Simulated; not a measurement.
**P16S: geometry relaxation (part 1 of 3)**

P16S (slab, 17 atoms in the cell), computed with DFT PBE+D3(BJ), scalar-relativistic, plane waves, PAW, no spin polarisation.

The structure derives from an entry of the Crystallography Open Database. The input holds or restrains some coordinates. Forces given for the steps count only the free coordinates. It belongs to a series of runs on one base structure; here: S at the far end of a hop. Figures and captions count atoms from 1; the log counts them from 0 in places.

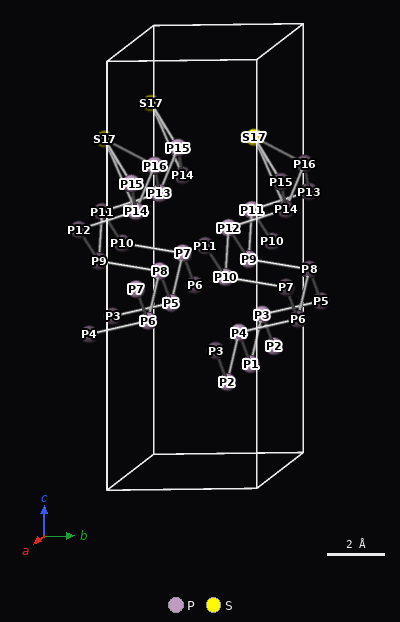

**Figure 1.** The structure as given in the input (ball-and-stick view of the cell of the calculation, with the vacuum cut short, seen slightly off an axis; neighbours outside the cell are drawn fainter; atoms are numbered from 1 in the order of the input). An atom can appear more than once, as a periodic image.

**Input**
```yaml
crystal:
  lattice:
    - [6.645048517, 0.0, 0.0]
    - [-1.6612621293, 5.0957603402, 0.0]
    - [0.0, 0.0, 26.7345068273]
  atoms:
    - { symbol: P, position: [0.4468098303, 0.7872393211, 0.3179411558] }
    - { symbol: P, position: [0.9468098303, 0.7872393211, 0.3179411558] }
    - { symbol: P, position: [0.1968098303, 0.7872393211, 0.3734579088] }
    - { symbol: P, position: [0.6968098303, 0.7872393211, 0.3734579088] }
    - { symbol: P, position: [0.3031901697, 0.2127606789, 0.395871573] }
    - { symbol: P, position: [0.8031901697, 0.2127606789, 0.395871573] }
    - { symbol: P, position: [0.0531901697, 0.2127606789, 0.451388326] }
    - { symbol: P, position: [0.5531901697, 0.2127606789, 0.451388326] }
    - { symbol: P, position: [0.4435563434, 0.7738938281, 0.4608262051] }
    - { symbol: P, position: [0.9435563434, 0.7738938281, 0.4608262051] }
    - { symbol: P, position: [0.1782050392, 0.712338217, 0.5153751399] }
    - { symbol: P, position: [0.6782050392, 0.712338217, 0.5153751399] }
    - { symbol: P, position: [0.2819290698, 0.1260341518, 0.5445692554] }
    - { symbol: P, position: [0.7819290698, 0.1260341518, 0.5445692554] }
    - { symbol: P, position: [0.0448537407, 0.1777344757, 0.5952537808] }
    - { symbol: P, position: [0.5448537407, 0.1777344757, 0.5952537808] }
    - { symbol: S, position: [0.7277528538, 0.8997807113, 0.6406594165] }
basis:
  ecutwfc: 420
kpoints:
  mp_grid: { grid: [5, 6, 1] }
hamiltonian:
  xc: pbe
  dispersion: d3bj
scf:
  occupations: { method: gaussian, width: 0.1 }
output:
  forces: true
  eigenvalues: true
  write_density: true
  write_potential: true
  elf: true
  volumetric_format: npy
relax:
  adjacent_minimum: "off"
  f_tol: 0.02
  max_steps: 70
  constraints: [{ sites: [0, 1, 2, 3, 4, 5, 6, 7] }]
efield:
  axis: 3
  dipole_correction: true
  ramp_width: 0.04
```

Command:
```bash
dft run input.yaml --threads 4 --pin off --max-ram 10240MiB --backend cpu --events-out ev --progress --plain --runs-dir out
```

**The program's output**
```
Engine: dft, x86_64-unknown-linux-gnu
Pseudopotentials: kind: paw
Pseudopotential: P, paw, valence charge 5, recommended cutoff 420 eV (normal), P.paw
Pseudopotential: S, paw, valence charge 6, recommended cutoff 420 eV (normal), S.paw
Functional definition: PBE
  parameter kappa = 0.804
  parameter beta = 0.06672455060314922
  exchange = pbe_x(kappa = kappa, mu = beta*pi^2/3)
  correlation = pbe_c(beta = beta)
Crystal: 17 atoms, lattice volume = 905.272 Å³
Basis set: ecut = 420 eV, 17635 PW (Γ), exchange–correlation on 90×72×360 points (8 copies of the dense FFT grid, shifted against one another)
Bands: 60, of which v1, the nominal top of the filled ones, is band 43 counted from 1 (42 counted from 0)
Symmetry: 1 space group operations
Space group: P1 (ITA 1), of the structure as read, at distance tolerance 9.7e-5 Å
k-points: 16 of 30 (time reversal used)
Non-local potential: P, projectors of the file, l = 0: 2, l = 1: 2, l = 2: 2
Non-local potential: S, projectors of the file, l = 0: 2, l = 1: 2, l = 2: 2
PAW form: soft (Blöchl's): semilocal exchange-correlation on the pseudo side does not see the compensation charge
PAW one-centre angular grid: P, 110 points (default); XC on 64 Gauss nodes
PAW one-centre angular grid: S, 110 points (default); XC on 64 Gauss nodes
Initial density: superposition of atomic densities (neutral atoms: chi_scale 0, normalization atom), corrected by the library's trained network
Initial wavefunctions: pseudopotential atomic-orbital guess
Functional: x = pbe(κ = 0.804, μ = 0.2195149727645171), c = pbe(β = 0.06672455060314922)
SCF iter   1: F=—  HF=-12993.691931 eV  |F-HF|=—  |Δ(HF+E_count)|=         —  Δρ=3.55e-3  dr2=3.05e-1  ethr=1.77e-3  p=-0.019 e·Å  D=-3.85e-3 V/Å  ΔV_dip=0.10 eV  dr2_dipole=4.05e-4  V_vac-E_F(+/−)=5.71/5.60 eV  ⟨swp⟩=11.2  Hψ=6223  notcnv=0  defer=10
efield: sawtooth ramp at fractional position 0.9593 (placed from the atoms, in the widest stretch of the axis that holds none; the zero of the levels goes with the place), width 0.0400; the density the first Hamiltonian is built on has a dipole p = -0.019 e·Å; the dipole correction subtracts the counter field D = -3.85e-3 V/Å, which shifts the + side's vacuum level by +0.10 eV against the − side's; the planar-averaged density in the ramp window peaks in size at 1.2e-6 e/Å³
preconditioner: auto → LDOS  [metal: Δε(μ)=0.073 eV  Ē_g=8.593 eV  σ=0.100 eV  W_gap=0.39  n_scr=90 (ndim 8)  ℏωp=11.4 eV  f_vac=0.583  D(μ)=4.27/eV (n_scr^D=6)  β→1.0]
SCF iter   2: F=—  HF=-12993.679735 eV  |F-HF|=—  |Δ(HF+E_count)|=   1.22e-2  Δρ=2.61e-3  dr2=3.15e-1  ethr=3.55e-4  p=-0.009 e·Å  D=-1.84e-3 V/Å  ΔV_dip=0.05 eV  dr2_dipole=2.51e-3  V_vac-E_F(+/−)=5.20/5.16 eV  ⟨swp⟩=3.2  Hψ=1976  notcnv=0  defer=156
SCF iter   3: F=—  HF=-12993.636281 eV  |F-HF|=—  |Δ(HF+E_count)|=   4.35e-2  Δρ=5.54e-4  dr2=1.54e-2  ethr=3.55e-4  p=-0.024 e·Å  D=-4.85e-3 V/Å  ΔV_dip=0.13 eV  dr2_dipole=2.93e-5  V_vac-E_F(+/−)=5.41/5.28 eV  ⟨swp⟩=2.4  Hψ=1325  notcnv=0  defer=156
SCF iter   4: F=—  HF=-12993.634667 eV  |F-HF|=—  |Δ(HF+E_count)|=   1.61e-3  Δρ=1.72e-4  dr2=8.19e-4  ethr=1.79e-5  p=-0.021 e·Å  D=-4.13e-3 V/Å  ΔV_dip=0.11 eV  dr2_dipole=1.66e-4  V_vac-E_F(+/−)=5.36/5.25 eV  ⟨swp⟩=2.2  Hψ=1465  notcnv=0  defer=156
SCF iter   5: F=—  HF=-12993.634523 eV  |F-HF|=—  |Δ(HF+E_count)|=   1.44e-4  Δρ=6.23e-5  dr2=8.12e-5  ethr=9.53e-7  p=-0.023 e·Å  D=-4.66e-3 V/Å  ΔV_dip=0.12 eV  dr2_dipole=1.58e-6  V_vac-E_F(+/−)=5.36/5.23 eV  ⟨swp⟩=2.5  Hψ=1809  notcnv=0  defer=58
SCF iter   6: F=—  HF=-12993.634539 eV  |F-HF|=—  |Δ(HF+E_count)|=   1.61e-5  Δρ=2.51e-5  dr2=1.00e-5  ethr=9.45e-8  p=-0.024 e·Å  D=-4.77e-3 V/Å  ΔV_dip=0.13 eV  dr2_dipole=5.29e-8  V_vac-E_F(+/−)=5.36/5.23 eV  ⟨swp⟩=2.0  Hψ=1316  notcnv=0  defer=58
SCF iter   7: F=-12993.634546 eV  HF=-12993.634544 eV  |F-HF|=1.11e-6  |Δ(HF+E_count)|=   5.61e-6  Δρ=9.73e-6  dr2=1.38e-6  ethr=1.16e-8  p=-0.024 e·Å  D=-4.81e-3 V/Å  ΔV_dip=0.13 eV  dr2_dipole=3.20e-8  V_vac-E_F(+/−)=5.36/5.23 eV  ⟨swp⟩=23.9  Hψ=11328  notcnv=0
SCF 1 converged in 7 iterations: F = -12993.634546 eV  dr2 = 1.38e-6
  Residual-converged pass: ⟨swp⟩=1.1  Hψ=1025  notcnv=0  max |occ|·‖R‖ = 7.1e-9 eV (tolerance 1.0e-8 eV)  dr2=1.38e-6  dr2_onsite=8.19e-9  max |Δocc| = 3.1e-10
  greatest PAW one-centre occupation: 0.875 electrons in one spin orbital (limit 2), on the S atom at site 16 (counted from 0), in its partial waves of l = 0
relax step   1: F+E_penalty+E_count = -12993.63454559 eV  Δ(F+E_penalty+E_count) = +0.000e0 eV  max|allowed force component| = 2.195e0 eV/Å  Δτ_max = 0.0000 Å  (7 SCF iters, dr2 threshold 1.00e-5 eV, accepted)
Initial density: handed on by an earlier stage of this run
Initial wavefunctions: those handed on with the density
iter 1 solved again at ethr=2.75e-4 eV; its pass at ethr=3.10e-3 eV (dr2=2.37e-1 eV) is discarded
SCF iter   1: F=—  HF=-12994.423182 eV  |F-HF|=—  |Δ(HF+E_count)|=         —  Δρ=3.81e-3  dr2=1.81e-1  ethr=2.75e-4  p=-0.024 e·Å  D=-4.81e-3 V/Å  ΔV_dip=0.13 eV  dr2_dipole=4.67e-2  V_vac-E_F(+/−)=5.34/5.21 eV  ⟨swp⟩=1.9  Hψ=4198  notcnv=0  defer=145
efield: sawtooth ramp at fractional position 0.9593 (handed on by an earlier solve), width 0.0400; the density the first Hamiltonian is built on has a dipole p = -0.024 e·Å; the dipole correction subtracts the counter field D = -4.81e-3 V/Å, which shifts the + side's vacuum level by +0.13 eV against the − side's; the planar-averaged density in the ramp window peaks in size at 2.0e-7 e/Å³
preconditioner: auto → LDOS  [metal: Δε(μ)=0.083 eV  Ē_g=8.610 eV  σ=0.100 eV  W_gap=0.41  n_scr=90 (ndim 8)  ℏωp=11.4 eV  f_vac=0.584  D(μ)=4.14/eV (n_scr^D=6)  β→1.0]
SCF iter   2: F=—  HF=-12994.424962 eV  |F-HF|=—  |Δ(HF+E_count)|=   1.78e-3  Δρ=1.68e-3  dr2=1.86e-1  ethr=2.10e-4  p=0.055 e·Å  D=1.09e-2 V/Å  ΔV_dip=-0.29 eV  dr2_dipole=5.25e-2  V_vac-E_F(+/−)=4.96/5.25 eV  ⟨swp⟩=2.8  Hψ=1532  notcnv=0  defer=145
SCF iter   3: F=—  HF=-12994.406670 eV  |F-HF|=—  |Δ(HF+E_count)|=   1.83e-2  Δρ=7.52e-4  dr2=3.58e-2  ethr=2.10e-4  p=-0.004 e·Å  D=-7.24e-4 V/Å  ΔV_dip=0.02 eV  dr2_dipole=7.34e-3  V_vac-E_F(+/−)=5.26/5.24 eV  ⟨swp⟩=2.5  Hψ=1277  notcnv=0  defer=145
SCF iter   4: F=—  HF=-12994.401988 eV  |F-HF|=—  |Δ(HF+E_count)|=   4.68e-3  Δρ=1.61e-4  dr2=1.20e-3  ethr=4.17e-5  p=0.011 e·Å  D=2.24e-3 V/Å  ΔV_dip=-0.06 eV  dr2_dipole=3.63e-4  V_vac-E_F(+/−)=5.18/5.24 eV  ⟨swp⟩=2.2  Hψ=1347  notcnv=0  defer=145
SCF iter   5: F=—  HF=-12994.401821 eV  |F-HF|=—  |Δ(HF+E_count)|=   1.68e-4  Δρ=5.22e-5  dr2=1.10e-4  ethr=1.39e-6  p=0.013 e·Å  D=2.51e-3 V/Å  ΔV_dip=-0.07 eV  dr2_dipole=3.69e-5  V_vac-E_F(+/−)=5.17/5.24 eV  ⟨swp⟩=2.1  Hψ=1394  notcnv=0  defer=145
SCF iter   6: F=-12994.401803 eV  HF=-12994.401816 eV  |F-HF|=1.27e-5  |Δ(HF+E_count)|=   4.81e-6  Δρ=2.15e-5  dr2=1.43e-5  ethr=1.16e-7  p=0.013 e·Å  D=2.65e-3 V/Å  ΔV_dip=-0.07 eV  dr2_dipole=1.85e-6  V_vac-E_F(+/−)=5.17/5.24 eV  ⟨swp⟩=24.8  Hψ=12090  notcnv=0
SCF 2 converged in 6 iterations: F = -12994.401803 eV  dr2 = 1.43e-5
[... from here on the iterations of each SCF are left out, up to the last one ...]
relax step   2: F+E_penalty+E_count = -12994.40180312 eV  Δ(F+E_penalty+E_count) = -7.673e-1 eV  max|allowed force component| = 9.594e-1 eV/Å  Δτ_max = 0.1906 Å  (6 SCF iters, dr2 threshold 1.00e-4 eV, accepted)
efield: sawtooth ramp at fractional position 0.9593 (handed on by an earlier solve), width 0.0400; the density the first Hamiltonian is built on has a dipole p = 0.013 e·Å; the dipole correction subtracts the counter field D = 2.65e-3 V/Å, which shifts the + side's vacuum level by -0.07 eV against the − side's; the planar-averaged density in the ramp window peaks in size at 9.3e-8 e/Å³
preconditioner: auto → LDOS  [metal: Δε(μ)=0.090 eV  Ē_g=8.705 eV  σ=0.100 eV  W_gap=0.45  n_scr=90 (ndim 8)  ℏωp=11.4 eV  f_vac=0.586  D(μ)=4.31/eV (n_scr^D=6)  β→1.0]
SCF 3 converged in 6 iterations: F = -12994.675941 eV  dr2 = 1.11e-5
relax step   3: F+E_penalty+E_count = -12994.67594120 eV  Δ(F+E_penalty+E_count) = -2.741e-1 eV  max|allowed force component| = 1.188e0 eV/Å  Δτ_max = 0.1951 Å  (6 SCF iters, dr2 threshold 5.75e-5 eV, accepted)
efield: sawtooth ramp at fractional position 0.9593 (handed on by an earlier solve), width 0.0400; the density the first Hamiltonian is built on has a dipole p = 0.080 e·Å; the dipole correction subtracts the counter field D = 1.60e-2 V/Å, which shifts the + side's vacuum level by -0.43 eV against the − side's; the planar-averaged density in the ramp window peaks in size at 8.2e-8 e/Å³
preconditioner: auto → LDOS  [metal: Δε(μ)=0.095 eV  Ē_g=8.627 eV  σ=0.100 eV  W_gap=0.49  n_scr=90 (ndim 8)  ℏωp=11.4 eV  f_vac=0.580  D(μ)=4.44/eV (n_scr^D=8)  β→1.0]
SCF 4 converged in 6 iterations: F = -12994.782850 eV  dr2 = 7.75e-5
relax step   4: F+E_penalty+E_count = -12994.78284989 eV  Δ(F+E_penalty+E_count) = -1.069e-1 eV  max|allowed force component| = 2.755e-1 eV/Å  Δτ_max = 0.1700 Å  (6 SCF iters, dr2 threshold 1.00e-4 eV, accepted)
efield: sawtooth ramp at fractional position 0.9593 (handed on by an earlier solve), width 0.0400; the density the first Hamiltonian is built on has a dipole p = 0.059 e·Å; the dipole correction subtracts the counter field D = 1.18e-2 V/Å, which shifts the + side's vacuum level by -0.32 eV against the − side's; the planar-averaged density in the ramp window peaks in size at 6.1e-8 e/Å³
preconditioner: auto → LDOS  [metal: Δε(μ)=0.090 eV  Ē_g=8.630 eV  σ=0.100 eV  W_gap=0.46  n_scr=90 (ndim 8)  ℏωp=11.4 eV  f_vac=0.580  D(μ)=4.33/eV (n_scr^D=6)  β→1.0]
SCF 5 converged in 7 iterations: F = -12994.803580 eV  dr2 = 1.25e-6
relax step   5: F+E_penalty+E_count = -12994.80358012 eV  Δ(F+E_penalty+E_count) = -2.073e-2 eV  max|allowed force component| = 9.479e-2 eV/Å  Δτ_max = 0.0636 Å  (7 SCF iters, dr2 threshold 4.75e-6 eV, accepted)
efield: sawtooth ramp at fractional position 0.9593 (handed on by an earlier solve), width 0.0400; the density the first Hamiltonian is built on has a dipole p = 0.062 e·Å; the dipole correction subtracts the counter field D = 1.23e-2 V/Å, which shifts the + side's vacuum level by -0.33 eV against the − side's; the planar-averaged density in the ramp window peaks in size at 7.2e-8 e/Å³
preconditioner: auto → LDOS  [metal: Δε(μ)=0.091 eV  Ē_g=8.628 eV  σ=0.100 eV  W_gap=0.47  n_scr=90 (ndim 8)  ℏωp=11.4 eV  f_vac=0.579  D(μ)=4.36/eV (n_scr^D=6)  β→1.0]
SCF 6 converged in 7 iterations: F = -12994.807804 eV  dr2 = 3.31e-7
relax step   6: F+E_penalty+E_count = -12994.80780427 eV  Δ(F+E_penalty+E_count) = -4.224e-3 eV  max|allowed force component| = 5.084e-2 eV/Å  Δτ_max = 0.0220 Å  (7 SCF iters, dr2 threshold 5.62e-7 eV, accepted)
efield: sawtooth ramp at fractional position 0.9593 (handed on by an earlier solve), width 0.0400; the density the first Hamiltonian is built on has a dipole p = 0.063 e·Å; the dipole correction subtracts the counter field D = 1.27e-2 V/Å, which shifts the + side's vacuum level by -0.34 eV against the − side's; the planar-averaged density in the ramp window peaks in size at 5.7e-8 e/Å³
preconditioner: auto → LDOS  [metal: Δε(μ)=0.092 eV  Ē_g=8.628 eV  σ=0.100 eV  W_gap=0.47  n_scr=90 (ndim 8)  ℏωp=11.4 eV  f_vac=0.580  D(μ)=4.32/eV (n_scr^D=6)  β→1.0]
SCF 7 converged in 7 iterations: F = -12994.807887 eV  dr2 = 7.67e-8
```

Time and hardware: the PBE+D3(BJ) relaxation behind this (17 atoms in its input) needed 2.3 min of wall time on 4 threads of Intel Xeon 6975P-C (Granite Rapids), with a peak memory of 1.9 GiB. The host was shared, and the program was a development build.
